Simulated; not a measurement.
# Ta₆S: geometry relaxation (part 1 of 2)

- system: Ta₆S (slab, 7 atoms in the cell)
- method: DFT LDA, scalar-relativistic, plane waves, PAW, PAW set soft_1, no spin polarisation

The structure derives from an entry of the Crystallography Open Database. The input holds or restrains some coordinates. Forces given for the steps count only the free coordinates. Figures and captions count atoms from 1; the log counts them from 0 in places.

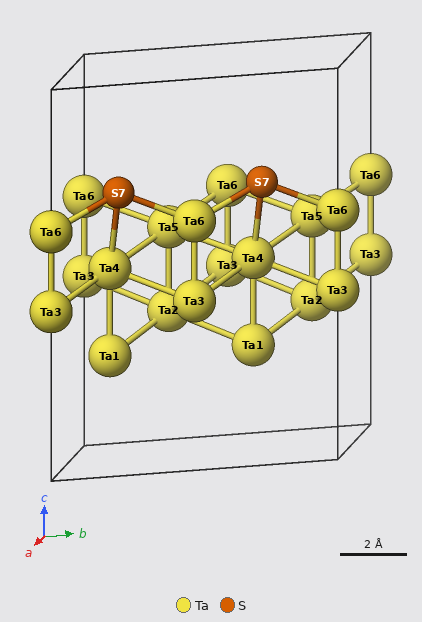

*The starting structure (ball-and-stick view of the 1 × 2 repeat of the cell, with the vacuum cut short, seen slightly off an axis; atoms are numbered from 1 in the order of the input). An atom can appear more than once, as a periodic image.*

Near neighbours in the periodic cell (some may lie outside the picture): Ta has 4 Ta at 2.76 to 2.82 Å; Ta has 7 Ta at 2.52 to 2.82 Å; Ta has 1 S at 2.51 to 2.75 Å and 7 Ta at 2.64 to 2.80 Å; Ta has 2 S at 2.53 Å and 4 Ta at 2.52 to 2.78 Å; S has 4 Ta at 2.51 to 2.75 Å.

## The input
```yaml
crystal:
  lattice:
    - [4.6002247492, 0.0, 0.0]
    - [-2.3001123746, 3.9839114959, 0.0]
    - [0.0, 0.0, 19.9017722044]
  atoms:
    - { symbol: Ta, position: [0.6666666667, 0.3333333333, 0.2009871261] }
    - { symbol: Ta, position: [0.3333333333, 0.6666666667, 0.2481697054] }
    - { symbol: Ta, position: [0.0, 0.0, 0.2953522847] }
    - { symbol: Ta, position: [0.6666666667, 0.3333333333, 0.3395777425] }
    - { symbol: Ta, position: [0.3333333333, 0.6666666667, 0.3810648003] }
    - { symbol: Ta, position: [0.0, 0.0, 0.4221620124] }
    - { symbol: S, position: [0.8888888889, 0.4444444444, 0.4703989227] }
basis:
  ecutwfc: 420
kpoints:
  mp_grid: { grid: [6, 6, 1] }
hamiltonian:
  xc: lda
  pseudopotentials: { kind: paw, paw: { folder: soft_1 } }
scf:
  occupations: { method: gaussian, width: 0.1 }
output:
  forces: true
  eigenvalues: true
relax:
  adjacent_minimum: "off"
  f_tol: 0.025
  max_steps: 16
  constraints: [{ sites: [0, 1, 2, 3, 4, 5] }, { sites: [6], fix: xy }]
efield:
  axis: 3
  dipole_correction: true
  ramp_width: 0.04
```

Machine: 1 thread of Arm Neoverse V2, 24 GiB of memory available, shared host.

Run as:
```bash
dft run input.yaml --threads 1 --pin off --max-ram 3072MiB --backend cpu --events-out ev --progress --plain --runs-dir out
```

## The program's output
```
Warning: [file] the record states the generating functional pbe (its physics header spells it `PBE`), which answers neither for hamiltonian.xc's functional nor for the lda family's — results may be inconsistent (PPs are generated against a specific XC)
Warning: [file] the record states the generating functional pbe (its physics header spells it `PBE`), which answers neither for hamiltonian.xc's functional nor for the lda family's — results may be inconsistent (PPs are generated against a specific XC)
Engine: dft, aarch64-unknown-linux-gnu
Pseudopotentials: kind: paw
Pseudopotential: Ta, paw, valence charge 13, recommended cutoff 420 eV (normal), [file]
Pseudopotential: S, paw, valence charge 6, recommended cutoff 420 eV (normal), [file]
Functional definition: SPW92
  exchange = slater_x
  correlation = pw_c
Crystal: 7 atoms, lattice volume = 364.738 Å³
Basis set: ecut = 420 eV, 7177 PW (Γ)
Bands: 51, of which v1, the nominal top of the filled ones, is band 42 counted from 1 (41 counted from 0)
Symmetry: 2 space group operations
Space group: Cm (ITA 8), of the structure as read, at distance tolerance 7.1e-5 Å
k-points: 13 of 36 (time reversal used)
Non-local potential: Ta, projectors of the file, l = 0: 3, l = 1: 2, l = 2: 2, l = 3: 1
Non-local potential: S, projectors of the file, l = 0: 2, l = 1: 2, l = 2: 1
PAW form: soft (Blöchl's): semilocal exchange-correlation on the pseudo side does not see the compensation charge
PAW frozen core: Ta, regenerated for the run's functional, and the local potential with it (the file was generated under x = pbe(κ = 0.804, μ = 0.2195149727645171), c = pbe(β = 0.06672455060314922))
PAW frozen core: S, regenerated for the run's functional, and the local potential with it (the file was generated under x = pbe(κ = 0.804, μ = 0.2195149727645171), c = pbe(β = 0.06672455060314922))
PAW one-centre angular grid: Ta, 590 points (default); XC on 64 Gauss nodes
PAW one-centre angular grid: S, 110 points (default); XC on 64 Gauss nodes
Initial density: superposition of atomic densities (neutral atoms: chi_scale 0, normalization atom)
Initial wavefunctions: pseudopotential atomic-orbital guess
Functional: x = slater, c = lda
SCF iter   1: F=—  HF=-58972.279617 eV  |F-HF|=—  |Δ(HF+E_count)|=         —  Δρ=4.12e-2  dr2=5.36e1  ethr=3.10e-3  p=0.000 e·Å  D=1.38e-6 V/Å  ΔV_dip=-0.00 eV  dr2_dipole=1.73e0  V_vac-E_F(+/−)=7.66/7.66 eV  ⟨swp⟩=9.6  Hψ=3411  notcnv=0
efield: sawtooth ramp at fractional position 0.8157 (placed from the atoms, in the widest stretch of the axis that holds none; the zero of the levels goes with the place), width 0.0400; the density the first Hamiltonian is built on has a dipole p = 0.000 e·Å; the dipole correction subtracts the counter field D = 1.38e-6 V/Å, which shifts the + side's vacuum level by -0.00 eV against the − side's; the planar-averaged density in the ramp window peaks in size at 1.6e-6 e/Å³
preconditioner: auto → LDOS  [metal: Δε(μ)=0.061 eV  Ē_g=5.201 eV  σ=0.100 eV  W_gap=0.32  n_scr=66 (ndim 8)  ℏωp=11.7 eV  f_vac=0.563  D(μ)=4.52/eV (n_scr^D=8)  β→1.0]
SCF iter   2: F=—  HF=-58974.940696 eV  |F-HF|=—  |Δ(HF+E_count)|=    2.66e0  Δρ=6.53e-2  dr2=1.41e2  ethr=3.10e-3  p=-0.229 e·Å  D=-1.13e-1 V/Å  ΔV_dip=2.26 eV  dr2_dipole=7.95e0  V_vac-E_F(+/−)=2.73/0.47 eV  ⟨swp⟩=9.3  Hψ=2490  notcnv=0  defer=25  recentre
SCF iter   3: F=—  HF=-58966.664163 eV  |F-HF|=—  |Δ(HF+E_count)|=    8.28e0  Δρ=1.67e-2  dr2=9.16e0  ethr=3.10e-3  p=-0.009 e·Å  D=-4.36e-3 V/Å  ΔV_dip=0.09 eV  dr2_dipole=4.08e-1  V_vac-E_F(+/−)=5.83/5.75 eV  ⟨swp⟩=6.5  Hψ=2007  notcnv=0  defer=31
SCF iter   4: F=—  HF=-58965.695087 eV  |F-HF|=—  |Δ(HF+E_count)|=   9.69e-1  Δρ=4.58e-3  dr2=4.15e-1  ethr=3.10e-3  p=-0.056 e·Å  D=-2.80e-2 V/Å  ΔV_dip=0.56 eV  dr2_dipole=3.20e-3  V_vac-E_F(+/−)=4.93/4.38 eV  ⟨swp⟩=4.2  Hψ=1134  notcnv=0  defer=35
SCF iter   5: F=—  HF=-58965.647346 eV  |F-HF|=—  |Δ(HF+E_count)|=   4.77e-2  Δρ=1.42e-3  dr2=9.58e-3  ethr=4.94e-4  p=-0.093 e·Å  D=-4.61e-2 V/Å  ΔV_dip=0.92 eV  dr2_dipole=4.69e-4  V_vac-E_F(+/−)=4.71/3.79 eV  ⟨swp⟩=2.6  Hψ=977  notcnv=0  defer=35
SCF iter   6: F=—  HF=-58965.647241 eV  |F-HF|=—  |Δ(HF+E_count)|=   1.05e-4  Δρ=5.36e-4  dr2=3.33e-3  ethr=1.14e-5  p=-0.099 e·Å  D=-4.89e-2 V/Å  ΔV_dip=0.97 eV  dr2_dipole=1.28e-4  V_vac-E_F(+/−)=4.69/3.72 eV  ⟨swp⟩=3.8  Hψ=1363  notcnv=0  defer=34
SCF iter   7: F=—  HF=-58965.646960 eV  |F-HF|=—  |Δ(HF+E_count)|=   2.81e-4  Δρ=1.71e-4  dr2=3.41e-4  ethr=3.96e-6  p=-0.100 e·Å  D=-4.98e-2 V/Å  ΔV_dip=0.99 eV  dr2_dipole=3.52e-5  V_vac-E_F(+/−)=4.68/3.68 eV  ⟨swp⟩=2.0  Hψ=816  notcnv=0  defer=34
SCF iter   8: F=—  HF=-58965.646971 eV  |F-HF|=—  |Δ(HF+E_count)|=   1.10e-5  Δρ=5.90e-5  dr2=1.99e-5  ethr=4.06e-7  p=-0.100 e·Å  D=-4.96e-2 V/Å  ΔV_dip=0.99 eV  dr2_dipole=1.28e-6  V_vac-E_F(+/−)=4.67/3.69 eV  ⟨swp⟩=2.2  Hψ=794  notcnv=0  defer=34
SCF iter   9: F=-58965.646975 eV  HF=-58965.646978 eV  |F-HF|=2.82e-6  |Δ(HF+E_count)|=   6.99e-6  Δρ=1.80e-5  dr2=3.82e-6  ethr=1.86e-8  p=-0.100 e·Å  D=-4.94e-2 V/Å  ΔV_dip=0.98 eV  dr2_dipole=8.74e-7  V_vac-E_F(+/−)=4.67/3.69 eV  ⟨swp⟩=21.5  Hψ=3971  notcnv=0
SCF 1 converged in 9 iterations: F = -58965.646975 eV  dr2 = 3.82e-6
  greatest PAW one-centre occupation: 0.999 electrons in one spin orbital (limit 2), on the Ta atom at site 2 (counted from 0), in its partial waves of l = 0
relax step   1: F+E_penalty+E_count = -58965.64697547 eV  Δ(F+E_penalty+E_count) = +0.000e0 eV  max|allowed force component| = 1.017e0 eV/Å  Δτ_max = 0.0000 Å  (9 SCF iters, dr2 threshold 1.56e-5 eV, accepted)
Initial density: handed on by an earlier stage of this run
Initial wavefunctions: those handed on with the density
iter 1 solved again at ethr=5.83e-5 eV; its pass at ethr=3.10e-3 eV (dr2=4.90e-2 eV) is discarded
SCF iter   1: F=—  HF=-58965.718749 eV  |F-HF|=—  |Δ(HF+E_count)|=         —  Δρ=2.43e-3  dr2=5.31e-2  ethr=5.83e-5  p=-0.100 e·Å  D=-4.94e-2 V/Å  ΔV_dip=0.98 eV  dr2_dipole=5.55e-4  V_vac-E_F(+/−)=4.67/3.69 eV  ⟨swp⟩=2.3  Hψ=2342  notcnv=0  defer=32
efield: sawtooth ramp at fractional position 0.8157 (handed on by an earlier solve), width 0.0400; the density the first Hamiltonian is built on has a dipole p = -0.100 e·Å; the dipole correction subtracts the counter field D = -4.94e-2 V/Å, which shifts the + side's vacuum level by +0.98 eV against the − side's; the planar-averaged density in the ramp window peaks in size at 2.5e-6 e/Å³
preconditioner: auto → LDOS  [metal: Δε(μ)=0.014 eV  Ē_g=4.694 eV  σ=0.100 eV  W_gap=0.08  n_scr=66 (ndim 8)  ℏωp=11.7 eV  f_vac=0.579  D(μ)=6.63/eV (n_scr^D=40)  β→1.0]
SCF iter   2: F=—  HF=-58965.714087 eV  |F-HF|=—  |Δ(HF+E_count)|=   4.66e-3  Δρ=1.88e-3  dr2=3.98e-2  ethr=5.83e-5  p=-0.077 e·Å  D=-3.80e-2 V/Å  ΔV_dip=0.76 eV  dr2_dipole=1.75e-3  V_vac-E_F(+/−)=4.45/3.69 eV  ⟨swp⟩=3.6  Hψ=1296  notcnv=0  defer=32
SCF iter   3: F=—  HF=-58965.706498 eV  |F-HF|=—  |Δ(HF+E_count)|=   7.59e-3  Δρ=3.29e-4  dr2=1.55e-3  ethr=4.74e-5  p=-0.083 e·Å  D=-4.14e-2 V/Å  ΔV_dip=0.82 eV  dr2_dipole=6.42e-5  V_vac-E_F(+/−)=4.52/3.70 eV  ⟨swp⟩=2.2  Hψ=895  notcnv=0  defer=32
SCF iter   4: F=—  HF=-58965.706318 eV  |F-HF|=—  |Δ(HF+E_count)|=   1.80e-4  Δρ=1.17e-4  dr2=1.81e-4  ethr=1.85e-6  p=-0.082 e·Å  D=-4.05e-2 V/Å  ΔV_dip=0.81 eV  dr2_dipole=3.80e-6  V_vac-E_F(+/−)=4.50/3.70 eV  ⟨swp⟩=2.7  Hψ=1061  notcnv=0  defer=32
SCF iter   5: F=-58965.706282 eV  HF=-58965.706309 eV  |F-HF|=2.75e-5  |Δ(HF+E_count)|=   8.44e-6  Δρ=5.69e-5  dr2=3.81e-5  ethr=7.69e-8  p=-0.081 e·Å  D=-4.02e-2 V/Å  ΔV_dip=0.80 eV  dr2_dipole=1.29e-6  V_vac-E_F(+/−)=4.50/3.70 eV  ⟨swp⟩=16.5  Hψ=3728  notcnv=0
SCF 2 converged in 5 iterations: F = -58965.706282 eV  dr2 = 3.81e-5
relax step   2: F+E_penalty+E_count = -58965.70628156 eV  Δ(F+E_penalty+E_count) = -5.931e-2 eV  max|allowed force component| = 2.582e-1 eV/Å  Δτ_max = 0.1445 Å  (5 SCF iters, dr2 threshold 6.46e-5 eV, accepted)
SCF iter   1: F=—  HF=-58965.709717 eV  |F-HF|=—  |Δ(HF+E_count)|=         —  Δρ=4.34e-4  dr2=1.60e-3  ethr=1.86e-5  p=-0.081 e·Å  D=-4.02e-2 V/Å  ΔV_dip=0.80 eV  dr2_dipole=1.68e-5  V_vac-E_F(+/−)=4.50/3.70 eV  ⟨swp⟩=3.0  Hψ=1409  notcnv=0  defer=24
efield: sawtooth ramp at fractional position 0.8157 (handed on by an earlier solve), width 0.0400; the density the first Hamiltonian is built on has a dipole p = -0.081 e·Å; the dipole correction subtracts the counter field D = -4.02e-2 V/Å, which shifts the + side's vacuum level by +0.80 eV against the − side's; the planar-averaged density in the ramp window peaks in size at 2.8e-6 e/Å³
preconditioner: auto → LDOS  [metal: Δε(μ)=0.016 eV  Ē_g=4.674 eV  σ=0.100 eV  W_gap=0.09  n_scr=66 (ndim 8)  ℏωp=11.7 eV  f_vac=0.578  D(μ)=6.57/eV (n_scr^D=40)  β→1.0]
SCF iter   2: F=—  HF=-58965.709882 eV  |F-HF|=—  |Δ(HF+E_count)|=   1.65e-4  Δρ=3.25e-4  dr2=1.36e-3  ethr=1.90e-6  p=-0.084 e·Å  D=-4.19e-2 V/Å  ΔV_dip=0.83 eV  dr2_dipole=8.30e-5  V_vac-E_F(+/−)=4.53/3.70 eV  ⟨swp⟩=3.0  Hψ=1133  notcnv=0  defer=24
SCF iter   3: F=—  HF=-58965.709672 eV  |F-HF|=—  |Δ(HF+E_count)|=   2.10e-4  Δρ=5.35e-5  dr2=3.12e-5  ethr=1.61e-6  p=-0.083 e·Å  D=-4.14e-2 V/Å  ΔV_dip=0.82 eV  dr2_dipole=7.84e-8  V_vac-E_F(+/−)=4.52/3.70 eV  ⟨swp⟩=2.1  Hψ=868  notcnv=0  defer=24
SCF iter   4: F=-58965.709662 eV  HF=-58965.709665 eV  |F-HF|=2.56e-6  |Δ(HF+E_count)|=   7.11e-6  Δρ=1.79e-5  dr2=3.61e-6  ethr=4.96e-9  p=-0.084 e·Å  D=-4.15e-2 V/Å  ΔV_dip=0.83 eV  dr2_dipole=1.98e-8  V_vac-E_F(+/−)=4.52/3.70 eV  ⟨swp⟩=12.7  Hψ=3822  notcnv=0
SCF 3 converged in 4 iterations: F = -58965.709662 eV  dr2 = 3.61e-6
relax step   3: F+E_penalty+E_count = -58965.70966224 eV  Δ(F+E_penalty+E_count) = -3.381e-3 eV  max|allowed force component| = 1.234e-2 eV/Å  Δτ_max = 0.0248 Å  (4 SCF iters, dr2 threshold 4.17e-6 eV, accepted)
iter 1 solved again at ethr=4.31e-9 eV; its pass at ethr=3.10e-3 eV (dr2=3.62e-6 eV) is discarded
SCF iter   1: F=—  HF=-58965.709665 eV  |F-HF|=—  |Δ(HF+E_count)|=         —  Δρ=1.79e-5  dr2=3.62e-6  ethr=4.31e-9  p=-0.084 e·Å  D=-4.15e-2 V/Å  ΔV_dip=0.83 eV  dr2_dipole=1.96e-8  V_vac-E_F(+/−)=4.52/3.70 eV  ⟨swp⟩=1.0  Hψ=1638  notcnv=0
efield: sawtooth ramp at fractional position 0.8157 (handed on by an earlier solve), width 0.0400; the density the first Hamiltonian is built on has a dipole p = -0.084 e·Å; the dipole correction subtracts the counter field D = -4.15e-2 V/Å, which shifts the + side's vacuum level by +0.83 eV against the − side's; the planar-averaged density in the ramp window peaks in size at 2.2e-6 e/Å³
preconditioner: auto → LDOS  [metal: Δε(μ)=0.015 eV  Ē_g=4.674 eV  σ=0.100 eV  W_gap=0.08  n_scr=66 (ndim 8)  ℏωp=11.7 eV  f_vac=0.578  D(μ)=6.57/eV (n_scr^D=40)  β→1.0]
SCF iter   2: F=—  HF=-58965.709665 eV  |F-HF|=—  |Δ(HF+E_count)|=   4.47e-7  Δρ=1.85e-5  dr2=4.52e-6  ethr=4.30e-9  p=-0.084 e·Å  D=-4.15e-2 V/Å  ΔV_dip=0.83 eV  dr2_dipole=2.58e-8  V_vac-E_F(+/−)=4.52/3.70 eV  ⟨swp⟩=2.0  Hψ=1081  notcnv=0
SCF iter   3: F=-58965.709665 eV  HF=-58965.709665 eV  |F-HF|=3.24e-9  |Δ(HF+E_count)|=   5.36e-7  Δρ=3.04e-6  dr2=6.45e-8  ethr=1.19e-10  p=-0.084 e·Å  D=-4.15e-2 V/Å  ΔV_dip=0.83 eV  dr2_dipole=3.65e-10  V_vac-E_F(+/−)=4.52/3.70 eV  ⟨swp⟩=5.0  Hψ=3188  notcnv=0
SCF 4 converged in 3 iterations: F = -58965.709665 eV  dr2 = 6.45e-8
relax step   4: F+E_penalty+E_count = -58965.70966472 eV  Δ(F+E_penalty+E_count) = -2.475e-6 eV  max|allowed force component| = 1.240e-2 eV/Å  Δτ_max = 0.0000 Å  (3 SCF iters, accepted)
```

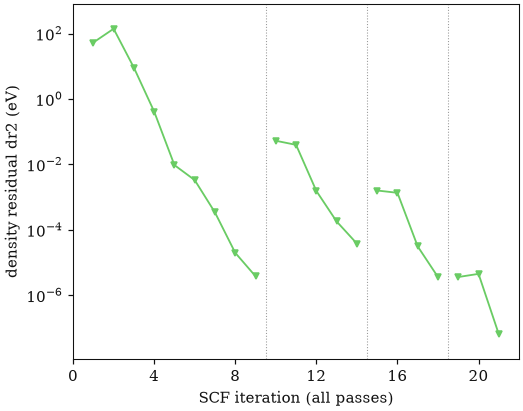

*Convergence of the self-consistent field: density residual dr2 against the SCF iteration. The dotted lines part the SCF passes of the relaxation: geometry steps, rejected trials and re-solves on a re-selected basis.*

The passes take 9, 5, 4 and 3 iterations.

The LDA relaxation behind this (7 atoms in its input) took 91 s of wall time on one thread of Arm Neoverse V2. The machine was shared, so the time is rough. The program was a development build.
